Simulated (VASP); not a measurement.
# BaZnPF: formation energy of a vacancy on the Zn site, part 8 of 10

Aim: the formation energy and local structure of a vacancy on the Zn site in BaZnPF. The start is a cell from a database of measured crystal structures.

VASP 6.6.1, plane waves and PAW; the level of theory is named at each step.

So far. Step 7 (Relax the defect, with spin, charge 0): The 4 first neighbours (P) lie 2.53 Å from the site in the perfect crystal and 2.56 Å on average after the relaxation (+1.6 %). Step 7 (Relax the defect, with spin, charge 0): Levels at the Fermi energy are partly filled: the carrier is shared among close levels or spread over a band.

## (8) The defect cell, charge 2

This step: PBE; plane waves and PAW (Ba_sv, Zn, P, F) (VASP 6.6.1).

This cell carries charge +2, set by NELECT and balanced by a uniform background.

File INCAR:

```
SYSTEM = Ba8Zn7P8F8
PREC = Normal
ENCUT = 400
EDIFF = 1E-05
NELM = 120
ISMEAR = 0
SIGMA = 0.05
LREAL = Auto
ALGO = Fast
GGA = PE
NELECT = 258
NBANDS = 152
LORBIT = 11
LWAVE = True
LCHARG = .FALSE.
NCORE = 4
LASPH = .TRUE.
IBRION = 2
NSW = 50
ISIF = 2
EDIFFG = -0.03
POTIM = 0.4
MAXMIX = 40
ISYM = 0
```

File POSCAR:

```
Ba8Zn7P8F8
1.0
    8.3788182522      0.0000000000      0.0000000000
    0.0000000000      8.3788182522      0.0000000000
    0.0000000000      0.0000000000      9.5549875554
Ba Zn P F
8 7 8 8
Direct
    0.0000000000      0.2500000000      0.6700992200
    0.0000000000      0.7500000000      0.6700992200
    0.5000000000      0.2500000000      0.6700992200
    0.5000000000      0.7500000000      0.6700992200
    0.2500000000      0.0000000000      0.3299007800
    0.2500000000      0.5000000000      0.3299007800
    0.7500000000      0.0000000000      0.3299007800
    0.7500000000      0.5000000000      0.3299007800
    0.0000000000      0.5000000000      0.0000000000
    0.5000000000      0.0000000000      0.0000000000
    0.5000000000      0.5000000000      0.0000000000
    0.2573140600      0.2523154900      0.0020818300
    0.2481596200      0.7440991400      0.0005257900
    0.7503903200      0.2456055200      0.9978548600
    0.7497420500      0.7466173600      0.9996914600
    0.2503418700      0.0001274100      0.8508073900
    0.2500000000      0.5000000000      0.8523970100
    0.7470703600      0.0026196500      0.8508226200
    0.7500000000      0.5000000000      0.8523970100
    0.9999281600      0.2455289100      0.1466174400
    0.0001937100      0.7509767200      0.1445192000
    0.5000000000      0.2500000000      0.1476029900
    0.5000000000      0.7500000000      0.1476029900
    0.0000000000      0.0000000000      0.5000000000
    0.0000000000      0.5000000000      0.5000000000
    0.5000000000      0.0000000000      0.5000000000
    0.5000000000      0.5000000000      0.5000000000
    0.2500000000      0.2500000000      0.5000000000
    0.2500000000      0.7500000000      0.5000000000
    0.7500000000      0.2500000000      0.5000000000
    0.7500000000      0.7500000000      0.5000000000
```

File KPOINTS:

```
Automatic mesh
0
Gamma
2 2 1
0 0 0
```

The projector-augmented-wave data sets are Ba_sv, Zn, P and F (PBE family, release 64).

Started as:

```
> mpirun -np 4 vasp_std
```

What it wrote:

```text
[... set-up lines as in an earlier step ...]
 entering main loop
       N       E                     dE             d eps       ncg     rms          rms(c)
DAV:   1     0.250355755132E+04    0.25036E+04   -0.97779E+04  1224   0.145E+03
DAV:   2     0.257127001476E+03   -0.22464E+04   -0.21406E+04  1320   0.394E+02
DAV:   3    -0.128682869520E+03   -0.38581E+03   -0.37766E+03  1336   0.178E+02
DAV:   4    -0.154234963339E+03   -0.25552E+02   -0.25306E+02  1464   0.457E+01
DAV:   5    -0.155468908680E+03   -0.12339E+01   -0.12322E+01  1856   0.898E+00BRMIX: very serious problems
 the old and the new charge density differ
 old charge density:   260.00000 new  258.00015
    0.218E+01
RMM:   6    -0.143737023869E+03    0.11732E+02   -0.54446E+01  1218   0.197E+01    0.149E+01
RMM:   7    -0.143474086882E+03    0.26294E+00   -0.12342E+01  1396   0.874E+00    0.761E+00
RMM:   8    -0.143381642178E+03    0.92445E-01   -0.27331E+00  1473   0.318E+00    0.441E+00
RMM:   9    -0.143331908326E+03    0.49734E-01   -0.92565E-01  1482   0.253E+00    0.132E+00
RMM:  10    -0.143330810917E+03    0.10974E-02   -0.34545E-01  1922   0.108E+00    0.534E-01
RMM:  11    -0.143341649342E+03   -0.10838E-01   -0.85496E-02  1835   0.511E-01    0.298E-01
RMM:  12    -0.143344881449E+03   -0.32321E-02   -0.25932E-02  1957   0.305E-01    0.129E-01
RMM:  13    -0.143346209338E+03   -0.13279E-02   -0.11067E-02  2049   0.167E-01    0.806E-02
RMM:  14    -0.143346693361E+03   -0.48402E-03   -0.50856E-03  2038   0.111E-01    0.380E-02
RMM:  15    -0.143346938136E+03   -0.24478E-03   -0.24988E-03  1978   0.680E-02    0.201E-02
WARNING in EDDRMM: call to ZHEGV failed, returncode =   6  3     79
RMM:  16    -0.143347035072E+03   -0.96935E-04   -0.11619E-03  1740   0.483E-02    0.153E-02
WARNING in EDDRMM: call to ZHEGV failed, returncode =   8  4     80
RMM:  17    -0.143347084378E+03   -0.49307E-04   -0.60994E-04  1596   0.316E-02    0.907E-03
RMM:  18    -0.143347109708E+03   -0.25330E-04   -0.30168E-04  1460   0.235E-02    0.463E-03
RMM:  19    -0.143347124246E+03   -0.14538E-04   -0.16338E-04  1124   0.158E-02    0.416E-03
RMM:  20    -0.143347131163E+03   -0.69170E-05   -0.81219E-05   935   0.113E-02
   1 F= -.14334713E+03 E0= -.14333458E+03  d E =-.143347E+03
 curvature:   0.00 expect dE= 0.000E+00 dE for cont linesearch  0.000E+00
 trial: gam= 0.00000 g(F)=  0.258E+00 g(S)=  0.000E+00 ort = 0.000E+00 (trialstep = 0.100E+01)
 search vector abs. value=  0.258E+00
 bond charge predicted
       N       E                     dE             d eps       ncg     rms          rms(c)
DAV:   1    -0.143528295578E+03   -0.18117E+00   -0.16152E+01  1336   0.913E+00    0.106E+00
RMM:   2    -0.143562906650E+03   -0.34611E-01   -0.46722E-01  1216   0.172E+00    0.119E+00
RMM:   3    -0.143582865630E+03   -0.19959E-01   -0.12785E-01  1357   0.808E-01    0.167E+00
RMM:   4    -0.143585089978E+03   -0.22243E-02   -0.21426E-02  1673   0.338E-01    0.183E+00
RMM:   5    -0.143590307573E+03   -0.52176E-02   -0.26712E-02  1260   0.435E-01    0.131E+00
RMM:   6    -0.143566296085E+03    0.24011E-01   -0.70176E-02  1537   0.518E-01    0.574E-01
RMM:   7    -0.143563421372E+03    0.28747E-02   -0.30609E-02  1576   0.250E-01    0.265E-01
RMM:   8    -0.143563625626E+03   -0.20425E-03   -0.53650E-03  1548   0.161E-01    0.122E-01
RMM:   9    -0.143563369243E+03    0.25638E-03   -0.10031E-03  1594   0.699E-02    0.599E-02
RMM:  10    -0.143563329384E+03    0.39859E-04   -0.85791E-04  1611   0.544E-02    0.363E-02
RMM:  11    -0.143563331462E+03   -0.20783E-05   -0.13483E-04  1403   0.244E-02    0.255E-02
RMM:  12    -0.143563321228E+03    0.10235E-04   -0.87858E-05  1202   0.166E-02    0.992E-03
RMM:  13    -0.143563322935E+03   -0.17071E-05   -0.23718E-05   778   0.100E-02
   2 F= -.14356332E+03 E0= -.14355056E+03  d E =-.216192E+00
[...]
WARNING in EDDRMM: call to ZHEGV failed, returncode =   6  3     66
[... from here on, the cycles between the ionic steps are left out ...]
   3 F= -.14373069E+03 E0= -.14371829E+03  d E =-.383555E+00
   4 F= -.14373191E+03 E0= -.14371944E+03  d E =-.384781E+00
   5 F= -.14374881E+03 E0= -.14373608E+03  d E =-.169014E-01
   6 F= -.14375743E+03 E0= -.14374420E+03  d E =-.255221E-01
   7 F= -.14375755E+03 E0= -.14374437E+03  d E =-.256428E-01
   8 F= -.14375956E+03 E0= -.14374624E+03  d E =-.200755E-02
   9 F= -.14376065E+03 E0= -.14374714E+03  d E =-.309174E-02
  10 F= -.14376065E+03 E0= -.14374711E+03  d E =-.309074E-02
  11 F= -.14376147E+03 E0= -.14374795E+03  d E =-.819768E-03
  12 F= -.14376192E+03 E0= -.14374849E+03  d E =-.127833E-02
 curvature:  -4.03 expect dE=-0.177E-02 dE for cont linesearch -0.365E-05
 trial: gam= 1.03580 g(F)=  0.439E-03 g(S)=  0.000E+00 ort =-0.228E-04 (trialstep = 0.175E+01)
 search vector abs. value=  0.101E-02
 bond charge predicted
       N       E                     dE             d eps       ncg     rms          rms(c)
DAV:   1    -0.143761985333E+03   -0.63933E-04   -0.33348E-01  1280   0.159E+00    0.884E-02
RMM:   2    -0.143762499506E+03   -0.51417E-03   -0.57486E-03  1254   0.203E-01    0.392E-02
RMM:   3    -0.143762548445E+03   -0.48939E-04   -0.73052E-04  1431   0.707E-02    0.359E-02
RMM:   4    -0.143762558292E+03   -0.98469E-05   -0.15344E-04  1368   0.274E-02    0.379E-02
RMM:   5    -0.143762548223E+03    0.10069E-04   -0.33353E-05   877   0.142E-02    0.351E-02
RMM:   6    -0.143762546791E+03    0.14320E-05   -0.10104E-05   706   0.763E-03
  13 F= -.14376255E+03 E0= -.14374918E+03  d E =-.623118E-03
 ZBRENT: can't locate minimum, use default step
 trial-energy change:   -0.000623  1 .order   -0.000645   -0.000729   -0.000560
 step:   7.0189(harm=  7.5882)  dis= 0.01312  next Energy=  -143.763500 (dE=-0.158E-02)
 reached required accuracy - stopping structural energy minimisation
 writing wavefunctions
```

Wall time 4.6 min (4 MPI ranks of Intel Xeon Platinum 8488C (Sapphire Rapids), shared host); peak memory 0.81 GiB.

OUTCAR, selected parts (step 8):

```text
NELECT = 258

 ion  position               nearest neighbor table
   1  0.000  0.250  0.670-  24 2.65  25 2.65  28 2.65  30 2.65  16 3.43  18 3.43  17 3.44  19 3.44
                            14 3.77   9 3.78  12 3.84   3 4.19   2 4.19   2 4.19   3 4.19   6 4.40
   2  0.000  0.750  0.670-  24 2.65  25 2.65  29 2.65  31 2.65  16 3.43  17 3.44  19 3.44  18 3.46
                            13 3.78  15 3.78   9 3.78   4 4.19   1 4.19   1 4.19   4 4.19   6 4.40
   3  0.500  0.250  0.670-  26 2.65  27 2.65  28 2.65  30 2.65  18 3.40  16 3.43  17 3.44  19 3.44
                            12 3.77  14 3.77  10 3.78  11 3.78   1 4.19   4 4.19   4 4.19   1 4.19
   4  0.500  0.750  0.670-  26 2.65  27 2.65  29 2.65  31 2.65  18 3.43  16 3.43  17 3.44  19 3.44
                            15 3.78  11 3.78  10 3.78  13 3.80   2 4.19   3 4.19   3 4.19   2 4.19
   5  0.250  0.000  0.330-  24 2.65  26 2.65  28 2.65  29 2.65  20 3.42  22 3.44  23 3.44  21 3.45
                            12 3.78  10 3.78  13 3.81   7 4.19   6 4.19   6 4.19   7 4.19   4 4.40
   6  0.250  0.500  0.330-  25 2.65  27 2.65  28 2.65  29 2.65  22 3.44  23 3.44  21 3.46  20 3.46
                            13 3.75  12 3.76   9 3.78  11 3.78   5 4.19   8 4.19   5 4.19   8 4.19
   7  0.750  0.000  0.330-  24 2.65  26 2.65  30 2.65  31 2.65  20 3.42  22 3.44  23 3.44  21 3.45
                            14 3.78  10 3.78  15 3.80   8 4.19   5 4.19   8 4.19   5 4.19   4 4.40
   8  0.750  0.500  0.330-  25 2.65  27 2.65  30 2.65  31 2.65  22 3.44  23 3.44  21 3.46  20 3.46
                            15 3.77  11 3.78   9 3.78  14 3.82   6 4.19   7 4.19   7 4.19   6 4.19
   9  0.000  0.500  0.000-  21 2.52  19 2.53  17 2.53  20 2.55  13 2.92  15 2.94  14 2.99  12 2.99
                             1 3.78   2 3.78   6 3.78   8 3.78
  10  0.500  0.000  0.000-  18 2.51  22 2.53  23 2.53  16 2.53  12 2.93  14 2.94  15 2.98  13 3.01
                             3 3.78   4 3.78   5 3.78   7 3.78
  11  0.500  0.500  0.000-  17 2.53  19 2.53  22 2.53  23 2.53  12 2.91  13 2.94  15 2.94  14 2.99
                             3 3.78   4 3.78   6 3.78   8 3.78
  12  0.257  0.252  0.002-  22 2.46  17 2.52  16 2.56  20 2.56  11 2.91  10 2.93   9 2.99   6 3.76
                             3 3.77   5 3.78   1 3.84
  13  0.248  0.744  0.001-  17 2.49  21 2.49  23 2.54  16 2.58   9 2.92  11 2.94  10 3.01   6 3.75
[...]
16  0.250  0.000  0.851-  10 2.53  12 2.56  13 2.58   3 3.43   4 3.43   1 3.43   2 3.43
  17  0.250  0.500  0.852-  13 2.49  12 2.52   9 2.53  11 2.53   1 3.44   2 3.44   3 3.44   4 3.44

 E-fermi :   2.5122

 k-point     1 :       0.0000    0.0000    0.0000
  band No.  band energies     occupation
    ...
    125       1.9729      2.00000
    126       2.0408      2.00000
    127       2.1803      2.00000
    128       2.1847      2.00000
    129       2.4334      1.97427
    130       2.8233      0.00000
    131       2.8255      0.00000
    132       3.6414      0.00000
    133       4.5954      0.00000
    134       4.9004      0.00000
    ...

  Total      -20.9177140    -20.9447536    -18.4025324      0.0102218     -0.0370864      0.0382262
  in kB      -49.9607717    -50.0253542    -43.9534033      0.0244142     -0.0885787      0.0913012
  external PRESSURE =     -47.9798431 kB  Pullay stress =       0.0000000 kB

 POSITION                                       TOTAL-FORCE (eV/Angst)
 -----------------------------------------------------------------------------------
      0.00003      2.08648      6.37925         0.000738      0.000435      0.018136
      8.37826      6.28769      6.37982         0.000767     -0.002137      0.020147
      4.18892      2.09313      6.34236         0.001701      0.006922      0.011875
      4.18873      6.28067      6.34330         0.001316     -0.007820      0.009006
      2.08750      8.37663      3.17301         0.002561     -0.001062     -0.022401
      2.09430      4.18736      3.20485         0.007184      0.001111     -0.009837
      6.29164      8.37646      3.17523        -0.004119     -0.000621     -0.024235
      6.28578      4.18768      3.20522        -0.007993     -0.000812     -0.008500
      8.37590      4.18190      0.01076         0.003580      0.019116     -0.000890
      4.18971      8.37729      9.54339         0.005361     -0.001665     -0.008851
      4.19491      4.18925      9.55454        -0.002644     -0.003816     -0.000291
      2.06861      2.05699      9.55397         0.004189      0.009555     -0.002658
      2.05816      6.31795      9.55354         0.002348     -0.017519      0.006959
      6.32922      2.04274      9.55062        -0.019012      0.012591     -0.005254
      6.31788      6.31575      9.55146        -0.002034     -0.008820      0.004220
      2.13138      8.37550      8.26298         0.018373      0.011108     -0.004650
      2.10890      4.18491      8.17001         0.007131      0.008887     -0.018261
      6.24224      8.37038      8.25135        -0.015092     -0.000866      0.011420
      6.27240      4.18060      8.16741        -0.011373      0.009971     -0.018664
      0.00595      2.12521      1.28556         0.002699      0.005525      0.020785
      8.37730      6.24313      1.29080         0.002281     -0.017673     -0.011453
      4.19748      2.10472      1.38482        -0.004146      0.005860      0.014286
      4.18880      6.27095      1.38618         0.003702     -0.012117      0.014599
      0.00064      8.37687      4.77718         0.000153     -0.000258      0.000398
[...]
-----------------------------------------------------------------------------------
    total drift:                                0.017174     -0.009056      0.003651

  FREE ENERGIE OF THE ION-ELECTRON SYSTEM (eV)
  ---------------------------------------------------
  free  energy   TOTEN  =      -143.7625467911 eV

  energy  without entropy=     -143.7358102951  energy(sigma->0) =     -143.74917854

[... 6 parts as in an earlier step ...]

[... 6 further parts left out ...]
```

Step by step:

```tsv
step	energy less that of the first step (eV)	largest force (eV/Å)
1	0.0000	1.0109
2	-0.2162	0.7335
3	-0.3836	0.2330
4	-0.3848	0.2055
5	-0.4017	0.1257
6	-0.4103	0.1023
7	-0.4104	0.0975
8	-0.4124	0.0618
9	-0.4135	0.0434
10	-0.4135	0.0484
11	-0.4143	0.0311
12	-0.4148	0.0321
13	-0.4154	0.0246
```

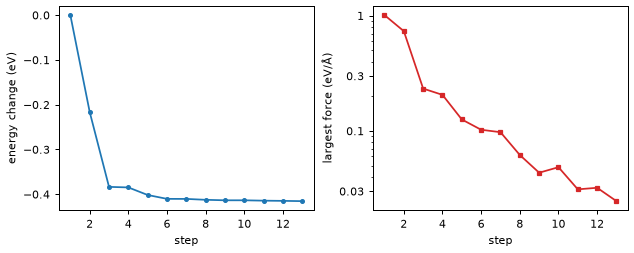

Energy and largest force along the relaxation.

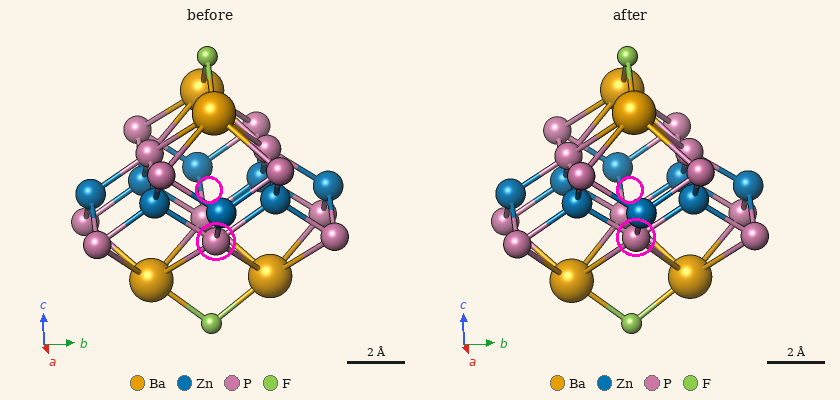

Before and after: the atoms that start within 5 Å of the centre. P16, which moves most, is ringed if it is among them. A ring with no atom in it marks the empty centre.

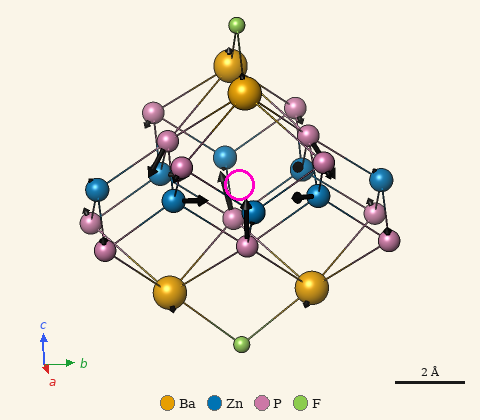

Displacements in the relaxation near the centre, exaggerated; the longest in the cell stands for 0.14 Å. A ring marks the centre wherever it is empty.

The atoms that moved most (Å):

```tsv
atom	dx	dy	dz	length
P16	0.034	-0.004	0.134	0.138
P20	0.007	0.068	-0.115	0.134
P18	-0.017	-0.030	0.122	0.127
Zn12	-0.087	-0.057	-0.021	0.106
P21	-0.003	-0.049	-0.090	0.103
Zn13	-0.021	0.083	-0.006	0.086
Zn15	0.036	0.060	-0.001	0.070
Ba3	0.000	-0.002	-0.060	0.060
```

Final coordinates:

```cif
data_structure
_symmetry_space_group_name_H-M 'P 1'
_symmetry_Int_Tables_number 1
_cell_length_a 8.3788
_cell_length_b 8.3788
_cell_length_c 9.5550
_cell_angle_alpha 90.000
_cell_angle_beta 90.000
_cell_angle_gamma 90.000
_cell_volume 670.80
loop_
_atom_site_label
_atom_site_type_symbol
_atom_site_fract_x
_atom_site_fract_y
_atom_site_fract_z
_atom_site_occupancy
Ba1 Ba 0.00000 0.24902 0.66764 1
Ba2 Ba 0.99993 0.75043 0.66770 1
Ba3 Ba 0.49994 0.24981 0.66377 1
Ba4 Ba 0.49992 0.74959 0.66387 1
Ba5 Ba 0.24914 0.99974 0.33208 1
Ba6 Ba 0.24995 0.49976 0.33541 1
Ba7 Ba 0.75090 0.99972 0.33231 1
Ba8 Ba 0.75020 0.49979 0.33545 1
Zn9 Zn 0.99965 0.49910 0.00113 1
Zn10 Zn 0.50004 0.99982 0.99879 1
Zn11 Zn 0.50066 0.49998 0.99995 1
Zn12 Zn 0.24689 0.24550 0.99989 1
Zn13 Zn 0.24564 0.75404 0.99985 1
Zn14 Zn 0.75538 0.24380 0.99954 1
Zn15 Zn 0.75403 0.75378 0.99963 1
P16 P 0.25438 0.99960 0.86478 1
P17 P 0.25169 0.49946 0.85505 1
P18 P 0.74500 0.99899 0.86356 1
P19 P 0.74860 0.49895 0.85478 1
P20 P 0.00071 0.25364 0.13454 1
P21 P 0.99982 0.74511 0.13509 1
P22 P 0.50096 0.25120 0.14493 1
P23 P 0.49993 0.74843 0.14507 1
F24 F 0.00008 0.99977 0.49997 1
F25 F 0.00006 0.49984 0.50125 1
F26 F 0.49982 0.99978 0.49833 1
F27 F 0.49999 0.49984 0.49939 1
F28 F 0.24830 0.24832 0.49972 1
F29 F 0.24821 0.75142 0.49989 1
F30 F 0.75170 0.24835 0.49972 1
F31 F 0.75162 0.75133 0.49984 1
```

This step gave:

```
electronic cycles       : 103
electrons               : 258
free energy (TOTEN)     : -143.7625 eV
energy at zero smearing : -143.7492 eV
Fermi energy            : 2.512 eV
```

The run ended after 13 ionic steps, 0.415 eV below its first step, once the forces on the free atoms met EDIFFG = -0.03.

The 4 first neighbours (P) lie 2.53 Å from the site in the perfect crystal and 2.49 Å on average after the relaxation (-1.3 %).

Levels at the Fermi energy are partly filled: the carrier is shared among close levels or spread over a band.

[end of part 8 of 10]

[Lines on the potential files, build, host, timing and source positions are cut from VASP's logs without a mark.]

[Logs are printed without paths, hosts, clocks, repeated set-up lines and the standing remarks that a program may print on its own settings, such as how far it seeks lower states.]

[Hosts, paths, dates, database ids (printed as entryN), source tags and the programs' standing remarks are cut or masked in the printed files.]

[Runs that stopped without an error message from VASP are left out.]

[In band tables of VASP the shares of atoms and orbitals are scaled to a sum of 1 inside the atoms' spheres.]
